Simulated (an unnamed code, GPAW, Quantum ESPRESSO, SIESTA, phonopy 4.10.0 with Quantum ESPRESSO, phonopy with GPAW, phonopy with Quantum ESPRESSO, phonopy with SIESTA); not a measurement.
# SnTe (Fm-3m): frozen phonons in the unit cell

Aim: the zone-centre modes of SnTe (Fm-3m) from the forces on displaced atoms, in more than one program.

Main program and level: Quantum ESPRESSO 7.5; DFT PBEsol, scalar-relativistic, plane waves, PseudoDojo norm-conserving pseudopotentials (first level).

The database entry behind the starting cell differs from later determinations by our own check (about 0.3 % short), so it need not match the best structure at ambient conditions.

## Step 1: Starting point

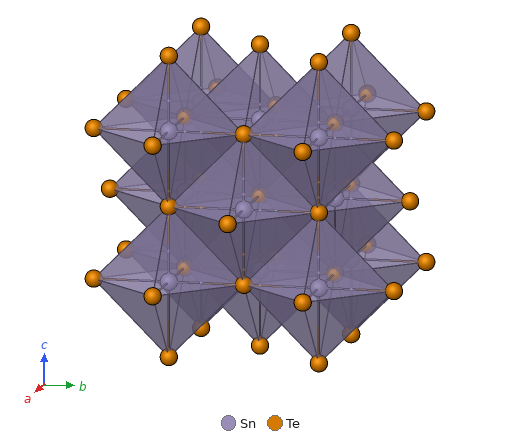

The cell as given, slightly off an axis (tin purple, tellurium orange). This picture shows the conventional cell, with its axes. Some periodic images of atoms are drawn too.

## Step 2: A first look

A cheap run with smearing and empty bands tells whether the crystal has a gap, which sets the smearing width and the k meshes later on.

This step: DFT PBEsol, scalar-relativistic, plane waves, PAW; PAW set soft_1 (unnamed code).

Contents of input.yaml:

```yaml
crystal:
  lattice:
    - [-3.15085, 0.0, 3.15085]
    - [0.0, 3.15085, 3.15085]
    - [-3.15085, 3.15085, 0.0]
  atoms:
    - { symbol: Sn, position: [0.0, 0.0, 0.0] }
    - { symbol: Te, position: [0.5, 0.5, 0.5] }
kpoints:
  mp_grid: { grid: [6, 6, 6] }
hamiltonian:
  xc: pbesol
  pseudopotentials: { kind: paw, paw: { folder: soft_1 }, xc_functional: pbe }
scf:
  occupations: { method: gaussian, width: 0.1 }
output:
  forces: true
  stress: true
  eigenvalues: true
```

The run is started by

```console
dft run input.yaml --threads 2 --pin off --max-ram 5120MiB --backend cpu --events-out ev --progress --plain --runs-dir out
```

Numbers of over 12 decimals in the logs are rounded to 6 here.

What it wrote:

```text
Engine: dft, aarch64-unknown-linux-gnu
Pseudopotentials: kind: paw
Pseudopotential: Sn, paw, valence charge 14, recommended cutoff 420 eV (normal), soft_1/Sn.paw
Pseudopotential: Te, paw, valence charge 16, recommended cutoff 420 eV (normal), soft_1/Te.paw
Functional definition: PBEsol
  exchange = pbesol_x
  correlation = pbesol_c
Crystal: 2 atoms, lattice volume = 62.562 Å³
Basis set: ecut = 420 eV, 1243 PW (Γ), exchange–correlation on 60×60×60 points (8 copies of the dense FFT grid, shifted against one another)
Bands: 19, of which v1, the nominal top of the filled ones, is band 15 counted from 1 (14 counted from 0)
Symmetry: 48 space group operations
Space group: Fm-3m (ITA 225), of the structure as read, at distance tolerance 4.0e-5 Å
k-points: 16 of 216
Non-local potential: Sn, projectors of the file, l = 0: 2, l = 1: 2, l = 2: 2, l = 3: 1
[...]
E_ewald      = -2925.490525
  E_core_change = 0.659651  (= ΣΔE_core)
  E_smearing   = -0.001266  (= −TS)
  E_closure    = 0.000000  (closes the sum)
  Σ components = -12852.009535   (vs F -12852.009535, Δ=0.00e0)
--- Forces (eV/Å), atoms counted from 1 ---
  atom   1  Sn     0.00000000     0.00000000     0.00000000
  atom   2  Te    -0.00000000    -0.00000000    -0.00000000
  max |Σ_I F_I| component: 3.19e-29 eV/Å
--- Stress (GPa, compression-positive) ---
       -0.325851       0.000000      -0.000000
        0.000000      -0.325851      -0.000000
       -0.000000      -0.000000      -0.325851
  P = ⅓ Tr σ = -0.3259 GPa (-3.259 kbar)
--- Band table (eV; the first three rows and the last of 16) ---
  k-point 0: bands = [... 11 lower, 4.8229, 7.4144, 7.4144, 7.4144, 12.8785, 12.8785, 12.8785, 14.2859]
  k-point 1: bands = [... 11 lower, 3.7157, 7.4566, 7.4566, 8.1437, 11.8340, 11.8340, 11.8608, 14.2440]
  k-point 2: bands = [... 11 lower, 2.0437, 7.6112, 7.6112, 8.9173, 10.4848, 10.4848, 10.5145, 15.3470]
  k-point 15: bands = [... 11 lower, 2.3330, 4.3007, 5.1854, 7.6548, 11.6445, 12.9383, 14.9242, 15.1132]
[key lines of the parts left out:]
SCF converged after 6 iterations
Free energy (F): -12852.009535 eV
Fermi energy:    9.564921 eV
```

It took 1.2 s on 2 threads of Arm Neoverse V2, shared host; peak memory 0.29 GiB.

Numbers from this step:

```
pressure          : -0.3259 GPa
volume per atom   : 31.28 Å³
gap on the k-mesh : 0.1415 eV
```

A gap of 0.14 eV on this mesh is too small to trust, so smearing is kept; the start stands at -0.33 GPa.

## Step 3: Relaxing the cell, Quantum ESPRESSO PBEsol

A level has its own equilibrium cell, which is sought here; levels that aren't relaxed below take the first one's cell. Plane waves with PseudoDojo NC potentials: the basis doesn't move with the atoms and converges with the cutoff.

This step: DFT PBEsol, scalar-relativistic, plane waves, PseudoDojo norm-conserving pseudopotentials (Quantum ESPRESSO 7.5).

Contents of relax.py:

```python
import os
import numpy as np
from ase.io import read, write
from ase.calculators.espresso import Espresso, EspressoProfile
from ase.constraints import FixSymmetry
from ase.optimize import BFGS
from ase.filters import FrechetCellFilter

def calculator(label):
    return Espresso(profile=EspressoProfile(command='mpirun -n 2 pw.x -nk 2', pseudo_dir=os.path.abspath('pseudo')), directory=label,
                    pseudopotentials={'Sn': 'Sn.upf', 'Te': 'Te.upf'}, kpts=(8, 8, 8),
                    input_data=dict(ecutwfc=86.0, ecutrho=344.0, occupations='smearing', smearing='fd', degauss=0.00735, conv_thr=1e-10,
                                    mixing_beta=0.7, electron_maxstep=200, tprnfor=True, tstress=True))

atoms = read('POSCAR')
atoms.set_constraint(FixSymmetry(atoms, symprec=1e-3))
atoms.calc = calculator('relax')
opt = BFGS(FrechetCellFilter(atoms), trajectory='relax.traj')
if not opt.run(fmax=0.002, steps=80):
    raise RuntimeError('relaxation not converged')
print('cell', atoms.cell.cellpar().round(4), 'volume per atom', round(atoms.get_volume() / len(atoms), 4))
```

Contents of POSCAR:

```
Sn Te
 1.0000000000000000
    -3.1508500000000002    0.0000000000000000    3.1508500000000002
     0.0000000000000000    3.1508500000000002    3.1508500000000002
    -3.1508500000000002    3.1508500000000002    0.0000000000000000
 Sn  Te 
   1   1
Direct
 -0.0000000000000000  0.0000000000000000 -0.0000000000000000
  0.5000000000000000  0.5000000000000000  0.5000000000000000
```

The run is started by

```console
python relax.py
```

What it wrote:

```text
[clock times left out]
Step          Energy          fmax
BFGS:    0    -4988.681015        0.044518
BFGS:    1    -4988.681087        0.035867
BFGS:    2    -4988.681213        0.000171
cell [ 4.4487  4.4487  4.4487 60.     60.     60.    ] volume per atom 31.128
```

Step by step:

```
step  energy less that of the first step (eV)  volume (Å³)
   1                                   0.0000        62.56
   2                                  -0.0001        62.50
   3                                  -0.0002        62.26
```

```csv
"conventional cell, symmetrised",before,after,change
a (Å),6.302,6.291,-0.2 %
b (Å),6.302,6.291,-0.2 %
c (Å),6.302,6.291,-0.2 %
volume (Å³/atom),31.28,31.13,-0.5 %
```

Final coordinates:

```cif
data_structure
_symmetry_space_group_name_H-M 'P 1'
_symmetry_Int_Tables_number 1
_cell_length_a 4.4487
_cell_length_b 4.4487
_cell_length_c 4.4487
_cell_angle_alpha 60.000
_cell_angle_beta 60.000
_cell_angle_gamma 60.000
_cell_volume 62.26
loop_
_atom_site_label
_atom_site_type_symbol
_atom_site_fract_x
_atom_site_fract_y
_atom_site_fract_z
_atom_site_occupancy
Sn1 Sn 0.00000 0.00000 0.00000 1
Te2 Te 0.50000 0.50000 0.50000 1
```

Worked out from the results:

| Item | Value |
| --- | --- |
| volume per atom | 31.13 Å³ |

The cutoff is raised for this step, since the stress converges more slowly than the forces and a low one would shrink the cell.

## Step 4: Displaced cells, Quantum ESPRESSO PBEsol (own cell)

At the zone centre all cells move alike, so single atoms of the unit cell are moved, by 0.02 Å along the few directions that symmetry leaves unlike.

Contents of forces.py:

```python
import os
import numpy as np
from ase.io import read, write
from ase.calculators.espresso import Espresso, EspressoProfile
from glob import glob

def calculator(label):
    return Espresso(profile=EspressoProfile(command='mpirun -n 2 pw.x -nk 2', pseudo_dir=os.path.abspath('pseudo')), directory=label,
                    pseudopotentials={'Sn': 'Sn.upf', 'Te': 'Te.upf'}, kpts=(8, 8, 8),
                    input_data=dict(ecutwfc=68.0, ecutrho=272.0, occupations='smearing', smearing='fd', degauss=0.00735, conv_thr=1e-10,
                                    mixing_beta=0.7, electron_maxstep=200, tprnfor=True, tstress=False))

forces = []
for name in sorted(glob('POSCAR-*')):
    atoms = read(name, format='vasp')
    atoms.calc = calculator(name.replace('POSCAR', 'disp'))
    forces.append(atoms.get_forces())
    print(name, 'energy', round(atoms.get_potential_energy(), 6), 'eV  largest force', round(float(abs(forces[-1]).max()), 5), 'eV/A', flush=True)
np.save('forces.npy', np.array(forces))
```

Contents of POSCAR:

```
Sn Te
 1.0000000000000000
    -3.1456980999999993    0.0000000000000000    3.1456980999999979
     0.0000000000000000    3.1456980999999962    3.1456980999999966
    -3.1456980999999993    3.1456980999999975    0.0000000000000000
 Sn  Te 
   1   1
Direct
 -0.0000000000000000  0.0000000000000000  0.0000000000000000
  0.4999999999999998  0.5000000000000000  0.5000000000000001
```

Contents of displace.py:

```python
import phonopy
from phonopy.interface.calculator import read_crystal_structure, write_supercells_with_displacements

cell, info = read_crystal_structure('POSCAR', interface_mode='vasp')
ph = phonopy.Phonopy(cell, supercell_matrix=[1, 1, 1], primitive_matrix='P')
ph.generate_displacements(distance=0.02)
write_supercells_with_displacements('vasp', ph.supercell, ph.supercells_with_displacements)
ph.save('phonopy_disp.yaml')
print(len(ph.supercells_with_displacements), 'displaced supercells of', len(ph.supercell), 'atoms')
```

The run is started by

```console
python displace.py
python forces.py
```

What it wrote:

```text
POSCAR-001 energy -4988.673767 eV  largest force 0.00238 eV/A
POSCAR-002 energy -4988.673768 eV  largest force 0.00238 eV/A
```

The largest force component is 0.0024 eV/Å; forces this small want a tight SCF.

## Step 5: From forces to phonons, Quantum ESPRESSO PBEsol (own cell)

Forces over shifts give the constants, symmetry fills in the rest, and the drift of the forces is removed so that the acoustic modes vanish at Γ.

Contents of phonons.py:

```python
import numpy as np
import phonopy

ph = phonopy.load('phonopy_disp.yaml', produce_fc=False, is_nac=False)
f = np.load('forces.npy')
ph.forces = f - f.mean(axis=1, keepdims=True)
ph.produce_force_constants()
ph.symmetrize_force_constants()
ph.run_qpoints([[0, 0, 0]])
print('THz', np.round(ph.qpoints.frequencies[0], 3))
ph.set_irreps([0, 0, 0], degeneracy_tolerance=0.05)
ph.show_irreps()
```

The run is started by

```console
python phonons.py
```

What it wrote:

```text
THz [-0.     0.     0.     0.818  0.818  0.818]

-------------------------------
  Irreducible representations
-------------------------------
q-point: [0. 0. 0.]
Point group: m-3m
Point group at q-point: m-3m

Original rotation matrices:

     1         2         3         4         5         6
 --------  --------  --------  --------  --------  --------
  1  0  0  -1  0  0   1  1  1  -1 -1 -1   0  1  0   0 -1  0
  0  1  0   0 -1  0   0  0 -1   0  0  1   1  0  0  -1  0  0
  0  0  1   0  0 -1  -1  0  0   1  0  0  -1 -1 -1   1  1  1

     7         8         9        10        11        12
 --------  --------  --------  --------  --------  --------
  0  0 -1   0  0  1   0  0  1   0  0 -1  -1  0  0   1  0  0
  1  1  1  -1 -1 -1  -1 -1 -1   1  1  1   0 -1  0   0  1  0
  0 -1  0   0  1  0   1  0  0  -1  0  0   1  1  1  -1 -1 -1

    13        14        15        16        17        18
 --------  --------  --------  --------  --------  --------
 -1 -1 -1   1  1  1   0 -1  0   0  1  0   0  0  1   0  0 -1
  0  0  1   0  0 -1  -1  0  0   1  0  0   0  1  0   0 -1  0
  0  1  0   0 -1  0   0  0 -1   0  0  1  -1 -1 -1   1  1  1

    19        20        21        22        23        24
 --------  --------  --------  --------  --------  --------
 -1  0  0   1  0  0  -1 -1 -1   1  1  1   0 -1  0   0  1  0
  0  0 -1   0  0  1   1  0  0  -1  0  0   1  1  1  -1 -1 -1
  0 -1  0   0  1  0   0  0  1   0  0 -1  -1  0  0   1  0  0

    25        26        27        28        29        30
 --------  --------  --------  --------  --------  --------
  1  0  0  -1  0  0   1  1  1  -1 -1 -1   0  1  0   0 -1  0
 -1 -1 -1   1  1  1   0 -1  0   0  1  0   0  0  1   0  0 -1
  0  1  0   0 -1  0   0  0 -1   0  0  1   1  0  0  -1  0  0

    31        32        33        34        35        36
 --------  --------  --------  --------  --------  --------
  0  0 -1   0  0  1  -1 -1 -1   1  1  1   0 -1  0   0  1  0
[...]
37        38        39        40        41        42
 --------  --------  --------  --------  --------  --------
[...]
43        44        45        46        47        48
 --------  --------  --------  --------  --------  --------
[...]
Transformation matrix:

-0.500  0.000 -0.500
 0.000  0.500  0.500
 0.500  0.500  0.000

Rotation matrices after transformation matrix:

     E         i        C4        S4       C4^2       sgh
 --------  --------  --------  --------  --------  --------
[...]
C4        S4       C4^2       sgh       C2        sgd
 --------  --------  --------  --------  --------  --------
[...]
C4^2       sgh       C2        sgd       C3        S6
 --------  --------  --------  --------  --------  --------
[...]
C2        sgd       C3        S6        C4        S4
 --------  --------  --------  --------  --------  --------
[...]
C3        S6        C2        sgd       C3        S6
 --------  --------  --------  --------  --------  --------
[...]
C4        S4        C3        S6        C4        S4
 --------  --------  --------  --------  --------  --------
[...]
0  1  0   0 -1  0   0  0  1   0  0 -1   0  0  1   0  0 -1
  1  0  0  -1  0  0   1  0  0  -1  0  0   0 -1  0   0  1  0

    C3        S6        C2        sgd       C3        S6
 --------  --------  --------  --------  --------  --------
  0 -1  0   0  1  0  -1  0  0   1  0  0   0 -1  0   0  1  0
  0  0  1   0  0 -1   0  0  1   0  0 -1   0  0 -1   0  0  1
 -1  0  0   1  0  0   0  1  0   0 -1  0   1  0  0  -1  0  0

    C2        sgd       C3        S6        C4        S4
 --------  --------  --------  --------  --------  --------
 -1  0  0   1  0  0   0  1  0   0 -1  0   1  0  0  -1  0  0
  0  0 -1   0  0  1   0  0 -1   0  0  1   0  0 -1   0  0  1
  0 -1  0   0  1  0  -1  0  0   1  0  0   0  1  0   0 -1  0

Character table:

  1 (  -0.000): T1u
    ( 3,   0.0) ( 3, 180.0) ( 1,   0.0) ( 1, 180.0) ( 1, 180.0) ( 1,   0.0)
    ( 1,   0.0) ( 1, 180.0) ( 1, 180.0) ( 1,   0.0) ( 1, 180.0) ( 1,   0.0)
    ( 1, 180.0) ( 1,   0.0) ( 1, 180.0) ( 1,   0.0) ( 0,   0.0) ( 0,   0.0)
    ( 1, 180.0) ( 1,   0.0) ( 0,   0.0) ( 0,   0.0) ( 1,   0.0) ( 1, 180.0)
    ( 0,   0.0) ( 0,   0.0) ( 1, 180.0) ( 1,   0.0) ( 0,   0.0) ( 0,   0.0)
    ( 1,   0.0) ( 1, 180.0) ( 0,   0.0) ( 0,   0.0) ( 1,   0.0) ( 1, 180.0)
    ( 0,   0.0) ( 0,   0.0) ( 1, 180.0) ( 1,   0.0) ( 0,   0.0) ( 0,   0.0)
    ( 1, 180.0) ( 1,   0.0) ( 0,   0.0) ( 0,   0.0) ( 1,   0.0) ( 1, 180.0)

  4 (   0.818): T1u
    ( 3,   0.0) ( 3, 180.0) ( 1,   0.0) ( 1, 180.0) ( 1, 180.0) ( 1,   0.0)
    ( 1,   0.0) ( 1, 180.0) ( 1, 180.0) ( 1,   0.0) ( 1, 180.0) ( 1,   0.0)
    ( 1, 180.0) ( 1,   0.0) ( 1, 180.0) ( 1,   0.0) ( 0,   0.0) ( 0,   0.0)
    ( 1, 180.0) ( 1,   0.0) ( 0,   0.0) ( 0,   0.0) ( 1,   0.0) ( 1, 180.0)
    ( 0,   0.0) ( 0,   0.0) ( 1, 180.0) ( 1,   0.0) ( 0,   0.0) ( 0,   0.0)
    ( 1,   0.0) ( 1, 180.0) ( 0,   0.0) ( 0,   0.0) ( 1,   0.0) ( 1, 180.0)
    ( 0,   0.0) ( 0,   0.0) ( 1, 180.0) ( 1,   0.0) ( 0,   0.0) ( 0,   0.0)
    ( 1, 180.0) ( 1,   0.0) ( 0,   0.0) ( 0,   0.0) ( 1,   0.0) ( 1, 180.0)
```

Numbers from this step:

* highest optical zone-centre mode (no LO-TO term): 27.28 cm⁻¹
* lowest optical zone-centre mode: 27.28 cm⁻¹

No LO-TO term; unit eigenvectors of the mass-weighted matrix. The modes at Γ (shares of kinetic energy by element, %):

```
mode  frequency (cm⁻¹)  symmetry  Sn %  Te %
   1               0.0       T1u    48    52
   2               0.0       T1u    48    52
   3               0.0       T1u    48    52
   4              27.3       T1u    52    48
   5              27.3       T1u    52    48
   6              27.3       T1u    52    48
```

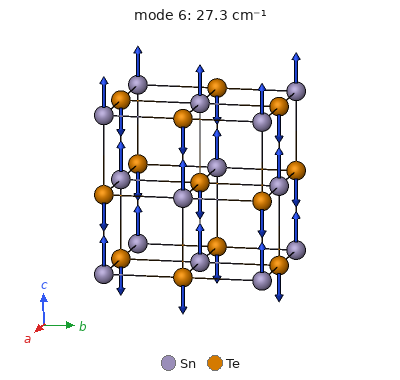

Displacement patterns of mode 6 at Γ; arrows are exaggerated. Some periodic images of atoms are drawn too.

The lowest optical mode at Γ lies at 27 cm⁻¹.

## Step 6: Forces on displaced atoms, GPAW LDA

Plane waves don't move with the atoms and converge with the cutoff; the PAW setups add fixed atomic parts.

This step: DFT LDA, scalar-relativistic, plane waves, GPAW PAW setups (GPAW 26.7.0).

Contents of forces.py:

```python
import os
import numpy as np
from ase.io import read, write
from gpaw import GPAW, PW, FermiDirac
from glob import glob
from ase.parallel import parprint, world

def calculator(label):
    return GPAW(mode=PW(500), xc='LDA', kpts={'size': (8, 8, 8), 'gamma': True}, occupations=FermiDirac(0.1),
                convergence={'forces': 1e-4, 'density': 1e-7}, maxiter=200, txt=label + '.txt')

forces = []
for name in sorted(glob('POSCAR-*')):
    atoms = read(name, format='vasp')
    atoms.calc = calculator(name.replace('POSCAR', 'disp'))
    forces.append(atoms.get_forces())
    parprint(name, 'energy', round(atoms.get_potential_energy(), 6), 'eV  largest force', round(float(abs(forces[-1]).max()), 5), 'eV/A', flush=True)
if world.rank == 0:
    np.save('forces.npy', np.array(forces))
```

POSCAR is that of step 4.

displace.py is that of step 4.

The run is started by

```console
python displace.py
mpirun -n 2 gpaw python forces.py
```

What it wrote:

```text
POSCAR-001 energy -9.118346 eV  largest force 0.00326 eV/A
POSCAR-002 energy -9.118346 eV  largest force 0.00326 eV/A
```

Worked out from the results:

| Item | Value |
| --- | --- |
| net force left over, by displaced cell | 0, 0 eV/Å |

The largest force component is 0.0033 eV/Å; forces this small want a tight SCF.

[end of part 1 of 2]

[Host names and launcher messages were left out of these logs when they were recorded.]

[Logs are printed without paths, hosts, clocks, repeated set-up lines and the standing remarks that a program may print on its own settings, such as how far it seeks lower states.]

[Hosts, paths, dates, database ids (printed as entryN), source tags and the programs' standing remarks are cut or masked in the printed files.]
